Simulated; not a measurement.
# ZrN2 (singlet): density functionals in def2-TZVPP

Aim: run ZrN2 (singlet) with a set of functionals in one basis and compare levels, spin and time.

Program: an electronic-structure code, Gaussian basis. Level of theory: def2-TZVPP, all electrons in the functionals, frozen cores in the correlation of double hybrids and RPA. These are calculated values, not measurements.

To be run: PBE, r2SCAN, B97M-V, PBE0, B3LYP, wB97M-V, B2PLYP, RKS PBE0, RPA-PBE.

1 further run of the same task is left out (for a known fault of the program).

## Step 1: What is computed

The geometry is a PBE0/def2-TZVP stationary point (not a proven minimum). No spin-orbit coupling is included. Elements past krypton take def2 core potentials.

3 atoms, charge 0, spin multiplicity 1.

Atoms are counted from 1 here; the program's logs count them from 0.

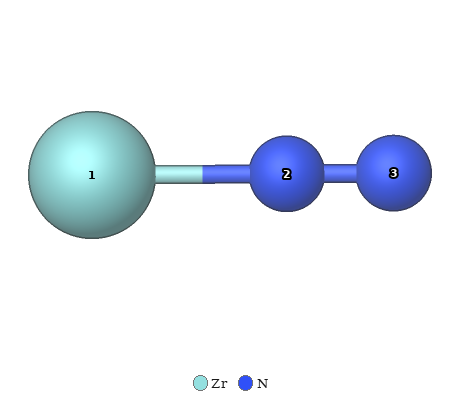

The structure; zirconium light teal, nitrogen blue; atoms are numbered from 1 in the order of the file.

No dispersion term is added; B97M-V, wB97M-V hold VV10 nonlocal correlation. B3LYP takes the VWN-RPA correlation.

## Step 2: PBE (unrestricted)

Contents of in.yaml:

```yaml
crystal:
  periodic: [false, false, false]
  atoms:
    - {symbol: Zr, position_ang: [0.000000, 0.000000, 1.741771]}
    - {symbol: N, position_ang: [0.000000, 0.000000, -0.308549]}
    - {symbol: N, position_ang: [0.000000, 0.000000, -1.433222]}
basis:
  gaussian: {orbitals: def2-TZVPP}
magnetization: {spin_polarized: true, initial_magnetization: 0}
hamiltonian: {xc: {name: PBE}}
output: {orbitals: {seedname: orbitals}}
```

The run is started by

```bash
$ dft run in.yaml --threads 2 --pin off --events-out ev --progress --plain --max-ram 24576MiB --backend cuda --devices 0, --max-vram 18GiB
```

The program printed:

```text
Functional definition: PBE
  name "PBE"
  cite "Perdew, Burke & Ernzerhof, Phys. Rev. Lett. 77, 3865 (1996) doi:10.1103/PhysRevLett.77.3865"
  parent pbe
  parameter kappa = 0.804
  parameter beta = 0.06672455060314922
  exchange = pbe_x(kappa = kappa, mu = beta*pi^2/3)
  correlation = pbe_c(beta = beta)
622 factors; their error is unknown
mean field evaluation 1: about -4205.2254 eV, gradient 9.9e1 eV
mean field evaluation 2: about -3299.8290 eV, gradient 2.3e2 eV
mean field evaluation 4: about -4235.2427 eV, gradient 6.4e1 eV
mean field evaluation 8: about -4254.3986 eV, gradient 6.5e0 eV
mean field evaluation 16: about -4254.9100 eV, gradient 6.8e-1 eV
mean field evaluation 32: about -4190.5036 eV, gradient 1.0e2 eV
mean field evaluation 64: about -4180.3921 eV, gradient 1.2e2 eV
mean field evaluation 96: about -4243.4973 eV, gradient 3.9e1 eV
mean field evaluation 128: about -4179.0687 eV, gradient 1.2e2 eV
mean field evaluation 160: about -4030.6367 eV, gradient 1.9e2 eV
mean field evaluation 192: about -4255.2473 eV, gradient 3.4e0 eV
mean field evaluation 224: about -4255.7348 eV, gradient 1.8e-6 eV
mean field evaluation 256: about -4255.4142 eV, gradient 4.0e-1 eV
mean field evaluation 288: about -4253.5995 eV, gradient 8.8e-1 eV
mean field evaluation 320: about -4250.3969 eV, gradient 1.7e1 eV
mean field evaluation 352: about -4254.8767 eV, gradient 7.4e-1 eV
mean field evaluation 384: about -4255.4055 eV, gradient 1.2e-1 eV
mean field evaluation 416: about -4255.7348 eV, gradient 1.3e-5 eV
mean field -4255.73479126 eV, -156.3953689383 hartree, gradient 1.3e-5 eV, S^2 1.721850; 22 other end points of the search recorded, 0 dependent functions left out
reference -4255.73482819 eV, -156.3953702952 hartree; 13, 13 occupied and 105, 105 virtual orbitals, 622 factors
Total energy: -4255.73482819 eV, -156.3953702952 hartree
```

Wall time 44 s (1 × H100 (card shared with other runs) with 2 threads of AMD EPYC 7R13, shared host); peak host memory 0.8 GiB.

From the report: ⟨S²⟩ of the determinant 1.722 (pure singlet: 0.00). The determinant is far from a pure spin state, so its energy mixes those of several spin states (harmless only where they are near-degenerate, as at dissociation).

## Step 3: r2SCAN (unrestricted)

in.yaml, as its differences from that of step 2:

```diff
@@ -9,3 +9,3 @@
 magnetization: {spin_polarized: true, initial_magnetization: 0}
-hamiltonian: {xc: {name: PBE}}
-output: {orbitals: {seedname: orbitals}}
+hamiltonian: {xc: {name: r2SCAN}}
+output: {forces: true}
```

Same command.

The program printed:

```text
Functional definition: r2SCAN
  name "r2SCAN"
  cite "Furness, Kaplan, Ning, Perdew & Sun, J. Phys. Chem. Lett. 11, 8208 (2020) doi:10.1021/acs.jpclett.0c02405"
  cite "Furness, Kaplan, Ning, Perdew & Sun, J. Phys. Chem. Lett. 11, 9248 (2020) doi:10.1021/acs.jpclett.0c03077"
  parent r2scan
  parameter k0 = 0.174
  parameter k1 = 0.065
  parameter a1 = 4.9479
  exchange = r2scan_x(k0 = k0, k1 = k1, a1 = a1)
  correlation = r2scan_c
622 factors; their error is unknown
mean field evaluation 1: about -4209.9089 eV, gradient 9.4e1 eV
mean field evaluation 2: about -3315.3415 eV, gradient 2.4e2 eV
mean field evaluation 4: about -4195.7035 eV, gradient 1.0e2 eV
mean field evaluation 8: about -4240.6483 eV, gradient 5.0e1 eV
mean field evaluation 16: about -4256.3616 eV, gradient 1.0e0 eV
mean field evaluation 32: about -4257.3146 eV, gradient 4.1e-5 eV
mean field evaluation 64: about -4257.5745 eV, gradient 9.5e-3 eV
mean field evaluation 96: about -4257.5745 eV, gradient 4.9e-4 eV
mean field evaluation 128: about -4257.5745 eV, gradient 5.1e-4 eV
mean field evaluation 160: about -4257.2984 eV, gradient 9.6e-2 eV
mean field evaluation 192: about -4257.5745 eV, gradient 6.3e-5 eV
mean field evaluation 224: about -4257.5745 eV, gradient 2.3e-4 eV
mean field evaluation 256: about -4257.1799 eV, gradient 4.8e-2 eV
mean field evaluation 288: about -4257.3140 eV, gradient 3.1e-2 eV
mean field evaluation 320: about -4257.2961 eV, gradient 2.4e-1 eV
mean field evaluation 352: about -4256.8739 eV, gradient 4.5e0 eV
mean field evaluation 384: about -4257.5745 eV, gradient 4.0e-6 eV
mean field -4257.57450141 eV, -156.4629770391 hartree, gradient 4.0e-6 eV, S^2 1.860151; 23 other end points of the search recorded, 0 dependent functions left out
the calculation of the forces begins
reference -4257.57452672 eV, -156.4629779693 hartree; 13, 13 occupied and 105, 105 virtual orbitals, 622 factors
Total energy: -4257.57452672 eV, -156.4629779693 hartree
Atom 0 at     0.000000     0.000000     1.741771 Å, force     0.000000    -0.000000     0.142248 eV/Å
Atom 1 at     0.000000     0.000000    -0.308549 Å, force     0.000000     0.000000     1.330989 eV/Å
Atom 2 at     0.000000     0.000000    -1.433222 Å, force    -0.000000     0.000000    -1.473237 eV/Å
Dipole moment:    -0.000000     0.000000     0.554622 e Å
```

Wall time 75 s (1 × H100 (card shared with other runs) with 2 threads of AMD EPYC 7R13, shared host); peak host memory 0.83 GiB.

From the report: ⟨S²⟩ of the determinant 1.860 (pure singlet: 0.00). The determinant is far from a pure spin state, so its energy mixes those of several spin states (harmless only where they are near-degenerate, as at dissociation).

## Step 4: B97M-V (unrestricted)

in.yaml, as its differences from that of step 3:

```diff
@@ -9,3 +9,2 @@
 magnetization: {spin_polarized: true, initial_magnetization: 0}
-hamiltonian: {xc: {name: r2SCAN}}
-output: {forces: true}
+hamiltonian: {xc: {name: B97M-V}}
```

Launched as before.

The program printed:

```text
Functional definition: B97M-V
  name "B97M-V"
  cite "Mardirossian & Head-Gordon, J. Chem. Phys. 142, 074111 (2015) doi:10.1063/1.4907719"
  cite "Becke, J. Chem. Phys. 107, 8554 (1997) doi:10.1063/1.475007"
  cite "Vydrov & Van Voorhis, J. Chem. Phys. 133, 244103 (2010) doi:10.1063/1.3521275"
  # Of w^i u^j: cxij and so on, Table III.
  parameter cx00 = 1.000
  parameter cx01 = 1.308
  parameter cx02 = 1.901
  parameter cx10 = 0.416
  parameter cx11 = 3.070
  parameter css00 = 1.000
  parameter css02 = -1.855
  parameter css10 = -5.668
  parameter css32 = -20.497
  parameter css42 = -20.364
  parameter cos00 = 1.000
  parameter cos01 = 1.573
  parameter cos03 = -6.298
  parameter cos10 = 2.535
  parameter cos32 = -6.427
  parameter b = 6.0
  parameter c = 0.01
  gx(w, u) = cx00 + cx01*u + cx02*u^2 + (cx10 + cx11*u)*w
  gss(w, u) = css00 + css02*u^2 + css10*w + (css32*w^3 + css42*w^4)*u^2
  gos(w, u) = cos00 + cos01*u + cos03*u^3 + cos10*w + cos32*w^3*u^2
  exchange = spin_sum(e_x_unif_s*gx(b97_w, b97_u_x))
  correlation = spin_sum(e_c_pw_mod_same_spin*gss(b97_w, b97_u_same))
      + integral(e_c_pw_mod_opposite_spin*gos(b97_w_opposite, b97_u_opposite)) + vv10(b, c)
622 factors; their error is unknown
mean field evaluation 1: about -4208.6222 eV, gradient 9.3e1 eV
mean field evaluation 2: about -3315.3054 eV, gradient 2.3e2 eV
mean field evaluation 4: about -4193.4689 eV, gradient 1.0e2 eV
mean field evaluation 8: about -4245.7100 eV, gradient 4.1e1 eV
mean field evaluation 16: about -4257.3857 eV, gradient 1.2e-2 eV
mean field evaluation 32: about -4257.9674 eV, gradient 2.1e-5 eV
mean field evaluation 64: about -4257.9674 eV, gradient 5.9e-4 eV
mean field evaluation 96: about -4257.6392 eV, gradient 6.9e-4 eV
mean field evaluation 128: about -4257.6431 eV, gradient 8.3e-2 eV
mean field evaluation 160: about -4257.8904 eV, gradient 2.4e0 eV
mean field evaluation 192: about -4257.9699 eV, gradient 1.5e-1 eV
mean field evaluation 224: about -4257.9672 eV, gradient 1.9e-1 eV
mean field evaluation 256: about -4255.7975 eV, gradient 5.4e-5 eV
mean field evaluation 288: about -4257.4777 eV, gradient 7.1e0 eV
mean field evaluation 320: about -4257.6564 eV, gradient 5.9e-1 eV
mean field evaluation 352: about -4257.7933 eV, gradient 5.3e-2 eV
mean field evaluation 384: about -4257.7124 eV, gradient 3.0e0 eV
mean field evaluation 416: about -4257.4617 eV, gradient 7.4e-1 eV
mean field evaluation 448: about -4257.7884 eV, gradient 2.6e-1 eV
mean field -4257.96744488 eV, -156.4774174454 hartree, gradient 8.6e-6 eV, S^2 1.586503; 24 other end points of the search recorded, 0 dependent functions left out
reference -4257.96749862 eV, -156.4774194203 hartree; 13, 13 occupied and 105, 105 virtual orbitals, 622 factors
Total energy: -4257.96749862 eV, -156.4774194203 hartree
```

Run time: 80 s. Hardware: 1 × H100 (card shared with other runs) with 2 threads of AMD EPYC 7R13, shared host; peak host memory 0.93 GiB.

From the report: ⟨S²⟩ of the determinant 1.587 (pure singlet: 0.00). The determinant is far from a pure spin state, so its energy mixes those of several spin states (harmless only where they are near-degenerate, as at dissociation).

## Step 5: PBE0 (unrestricted)

in.yaml, as its differences from that of step 4:

```diff
@@ -9,2 +9,3 @@
 magnetization: {spin_polarized: true, initial_magnetization: 0}
-hamiltonian: {xc: {name: B97M-V}}
+hamiltonian: {xc: {name: PBE0}}
+output: {forces: true, orbitals: {seedname: orbitals}}
```

Launched as before.

The program printed:

```text
Functional definition: PBE0
  name "PBE0"
  cite "Adamo & Barone, J. Chem. Phys. 110, 6158 (1999) doi:10.1063/1.478522"
  cite "Perdew, Burke & Ernzerhof, Phys. Rev. Lett. 77, 3865 (1996) doi:10.1103/PhysRevLett.77.3865"
  parent pbe
  parameter a = 0.25
  parameter kappa = 0.804
  parameter beta = 0.06672455060314922
  exchange = (1 - a)*pbe_x(kappa = kappa, mu = beta*pi^2/3) + a*exact_x
  correlation = pbe_c(beta = beta)
700 factors; their error is unknown
mean field evaluation 1: about -4209.5722 eV, gradient 8.9e1 eV
mean field evaluation 2: about -3491.9355 eV, gradient 2.7e2 eV
mean field evaluation 4: about -4250.9020 eV, gradient 2.3e1 eV
mean field evaluation 8: about -4253.7868 eV, gradient 1.6e0 eV
mean field evaluation 16: about -4253.8331 eV, gradient 1.8e-3 eV
mean field evaluation 32: about -4254.6809 eV, gradient 2.4e-5 eV
mean field evaluation 64: about -4254.6809 eV, gradient 1.2e-3 eV
mean field evaluation 96: about -4254.6809 eV, gradient 3.7e-3 eV
mean field evaluation 128: about -4253.9221 eV, gradient 5.6e-3 eV
mean field evaluation 160: about -4254.2784 eV, gradient 2.9e-3 eV
mean field evaluation 192: about -4254.3629 eV, gradient 9.7e-2 eV
mean field evaluation 224: about -4254.6809 eV, gradient 4.2e-4 eV
mean field evaluation 256: about -4254.6809 eV, gradient 6.9e-5 eV
mean field evaluation 288: about -4254.3545 eV, gradient 1.0e-1 eV
mean field evaluation 320: about -4254.6633 eV, gradient 1.1e0 eV
mean field evaluation 352: about -4254.3639 eV, gradient 7.8e-2 eV
mean field evaluation 384: about -4254.6736 eV, gradient 5.0e-1 eV
mean field -4254.68091398 eV, -156.3566396624 hartree, gradient 8.8e-6 eV, S^2 1.726441; 24 other end points of the search recorded, 0 dependent functions left out
the calculation of the forces begins
reference -4254.68094151 eV, -156.3566406741 hartree; 13, 13 occupied and 105, 105 virtual orbitals, 700 factors
Total energy: -4254.68094151 eV, -156.3566406741 hartree
Atom 0 at     0.000000     0.000000     1.741771 Å, force    -0.000000     0.000000     0.051192 eV/Å
Atom 1 at     0.000000     0.000000    -0.308549 Å, force    -0.000000    -0.000000     0.223620 eV/Å
Atom 2 at     0.000000     0.000000    -1.433222 Å, force     0.000000     0.000000    -0.274812 eV/Å
Dipole moment:    -0.000000     0.000000     0.513341 e Å
```

Wall time 45 s (1 × H100 (card shared with other runs) with 2 threads of AMD EPYC 7R13, shared host); peak host memory 0.81 GiB.

From the report: ⟨S²⟩ of the determinant 1.726 (pure singlet: 0.00). The determinant is far from a pure spin state, so its energy mixes those of several spin states (harmless only where they are near-degenerate, as at dissociation).

## Step 6: B3LYP (unrestricted)

in.yaml, as its differences from that of step 5:

```diff
@@ -9,3 +9,2 @@
 magnetization: {spin_polarized: true, initial_magnetization: 0}
-hamiltonian: {xc: {name: PBE0}}
-output: {forces: true, orbitals: {seedname: orbitals}}
+hamiltonian: {xc: {name: B3LYP}}
```

Same command.

The program printed:

```text
Functional definition: B3LYP
  name "B3LYP"
  cite "Stephens, Devlin, Chabalowski & Frisch, J. Phys. Chem. 98, 11623 (1994) doi:10.1021/j100096a001"
  cite "Becke, Phys. Rev. A 38, 3098 (1988) doi:10.1103/PhysRevA.38.3098"
  cite "Lee, Yang & Parr, Phys. Rev. B 37, 785 (1988) doi:10.1103/PhysRevB.37.785"
  cite "Vosko, Wilk & Nusair, Can. J. Phys. 58, 1200 (1980) doi:10.1139/p80-159"
  parameter a0 = 0.2
  parameter ax = 0.72
  parameter ac = 0.81
  exchange = (1 - a0 - ax)*slater_x + ax*b88_x + a0*exact_x
  correlation = (1 - ac)*vwn_rpa_c + ac*lyp_c
656 factors; their error is unknown
mean field evaluation 1: about -4208.9473 eV, gradient 9.5e1 eV
mean field evaluation 2: about -3320.8089 eV, gradient 2.4e2 eV
mean field evaluation 4: about -4237.1440 eV, gradient 6.4e1 eV
mean field evaluation 8: about -4258.1172 eV, gradient 4.9e0 eV
mean field evaluation 16: about -4258.2767 eV, gradient 1.8e-3 eV
mean field evaluation 32: about -4258.3194 eV, gradient 8.0e-1 eV
mean field evaluation 64: about -4258.5301 eV, gradient 7.4e-1 eV
mean field evaluation 96: about -4258.9179 eV, gradient 1.8e-3 eV
mean field evaluation 128: about -4258.9179 eV, gradient 2.2e-3 eV
mean field evaluation 160: about -4258.8905 eV, gradient 2.7e-2 eV
mean field evaluation 192: about -4258.9178 eV, gradient 1.7e-1 eV
mean field evaluation 224: about -4258.8917 eV, gradient 3.7e-2 eV
mean field evaluation 256: about -4258.0728 eV, gradient 7.2e-2 eV
mean field evaluation 288: about -4258.9175 eV, gradient 8.5e-2 eV
mean field evaluation 320: about -4258.7039 eV, gradient 2.8e-5 eV
mean field evaluation 352: about -4256.7518 eV, gradient 8.2e-1 eV
mean field evaluation 384: about -4258.2070 eV, gradient 2.9e0 eV
mean field -4258.91789040 eV, -156.5123456740 hartree, gradient 9.6e-6 eV, S^2 1.629198; 24 other end points of the search recorded, 0 dependent functions left out
reference -4258.91808423 eV, -156.5123527969 hartree; 13, 13 occupied and 105, 105 virtual orbitals, 656 factors
Total energy: -4258.91808423 eV, -156.5123527969 hartree
```

Run time: 46 s. Hardware: 1 × H100 (card shared with other runs) with 2 threads of AMD EPYC 7R13, shared host; peak host memory 0.82 GiB.

From the report: ⟨S²⟩ of the determinant 1.629 (pure singlet: 0.00). The determinant is far from a pure spin state, so its energy mixes those of several spin states (harmless only where they are near-degenerate, as at dissociation).

## Step 7: wB97M-V (unrestricted)

in.yaml, as its differences from that of step 6:

```diff
@@ -9,2 +9,3 @@
 magnetization: {spin_polarized: true, initial_magnetization: 0}
-hamiltonian: {xc: {name: B3LYP}}
+hamiltonian: {xc: {name: wB97M-V}}
+output: {forces: true, orbitals: {seedname: orbitals}}
```

Same command.

The program printed:

```text
Functional definition: wB97M-V
  name "wB97M-V"
  cite "Mardirossian & Head-Gordon, J. Chem. Phys. 144, 214110 (2016) doi:10.1063/1.4952647"
  cite "Becke, J. Chem. Phys. 107, 8554 (1997) doi:10.1063/1.475007"
  cite "Vydrov & Van Voorhis, J. Chem. Phys. 133, 244103 (2010) doi:10.1063/1.3521275"
  # Of w^i u^j: cxij and so on, Table III.
  parameter omega = 0.3/bohr
  parameter cx = 0.15
  parameter cx01 = 1.007
  parameter cx10 = 0.259
  parameter css00 = 0.443
  parameter css04 = -1.437
  parameter css10 = -4.535
  parameter css20 = -3.390
  parameter css43 = 4.278
  parameter cos00 = 1.000
  parameter cos10 = 1.358
  parameter cos20 = 2.924
  parameter cos21 = -8.812
  parameter cos60 = -1.390
  parameter cos61 = 9.142
  parameter b = 6.0
  parameter c = 0.01
  gx(w, u) = 1 - cx + cx01*u + cx10*w
  gss(w, u) = css00 + css04*u^4 + css10*w + css20*w^2 + css43*w^4*u^3
  gos(w, u) = cos00 + cos10*w + (cos20 + cos21*u)*w^2 + (cos60 + cos61*u)*w^6
  exchange = spin_sum(e_x_unif_sr(omega)*gx(b97_w, b97_u_x)) + cx*exact_x_sr(omega) + exact_x_lr(omega)
  correlation = spin_sum(e_c_pw_mod_same_spin*gss(b97_w, b97_u_same))
      + integral(e_c_pw_mod_opposite_spin*gos(b97_w_opposite, b97_u_opposite)) + vv10(b, c)
640 factors; their error is unknown
148 factors; integrals over basis functions are off by at most 1.2e-4 eV
mean field evaluation 1: about -4243.4115 eV, gradient 4.1e1 eV
mean field evaluation 2: about -3973.9954 eV, gradient 2.2e2 eV
mean field evaluation 4: about -4253.5665 eV, gradient 1.5e1 eV
mean field evaluation 8: about -4254.6845 eV, gradient 3.3e-1 eV
mean field evaluation 16: about -4254.7092 eV, gradient 6.4e-3 eV
mean field evaluation 32: about -4254.7414 eV, gradient 5.9e-1 eV
mean field evaluation 64: about -4187.6272 eV, gradient 1.1e2 eV
mean field evaluation 96: about -4255.1809 eV, gradient 2.4e-3 eV
mean field evaluation 128: about -4252.8497 eV, gradient 2.2e-1 eV
mean field evaluation 160: about -4254.6837 eV, gradient 7.1e-1 eV
mean field evaluation 192: about -4254.6424 eV, gradient 9.4e-5 eV
mean field evaluation 224: about -4191.0842 eV, gradient 9.7e1 eV
mean field evaluation 256: about -4255.1809 eV, gradient 9.1e-4 eV
mean field evaluation 288: about -4254.2553 eV, gradient 9.6e-3 eV
mean field evaluation 320: about -4254.8186 eV, gradient 2.2e-1 eV
mean field evaluation 352: about -4255.1809 eV, gradient 3.5e-3 eV
mean field evaluation 384: about -4255.0482 eV, gradient 9.2e-1 eV
mean field -4255.18092239 eV, -156.3750146327 hartree, gradient 1.2e-5 eV, S^2 1.345510; 23 other end points of the search recorded, 0 dependent functions left out
the calculation of the forces begins
reference -4255.18096444 eV, -156.3750161778 hartree; 13, 13 occupied and 105, 105 virtual orbitals, 640 factors
Total energy: -4255.18096444 eV, -156.3750161778 hartree
Atom 0 at     0.000000     0.000000     1.741771 Å, force     0.000000     0.000000     0.486133 eV/Å
Atom 1 at     0.000000     0.000000    -0.308549 Å, force    -0.000000     0.000000    -1.184821 eV/Å
Atom 2 at     0.000000     0.000000    -1.433222 Å, force     0.000000    -0.000000     0.698687 eV/Å
Dipole moment:    -0.000000     0.000000     0.382575 e Å
```

Wall time 62 s (1 × H100 (card shared with other runs) with 2 threads of AMD EPYC 7R13, shared host); peak host memory 0.95 GiB.

From the report: ⟨S²⟩ of the determinant 1.346 (pure singlet: 0.00). The determinant is far from a pure spin state, so its energy mixes those of several spin states (harmless only where they are near-degenerate, as at dissociation).

[end of part 1 of 2]
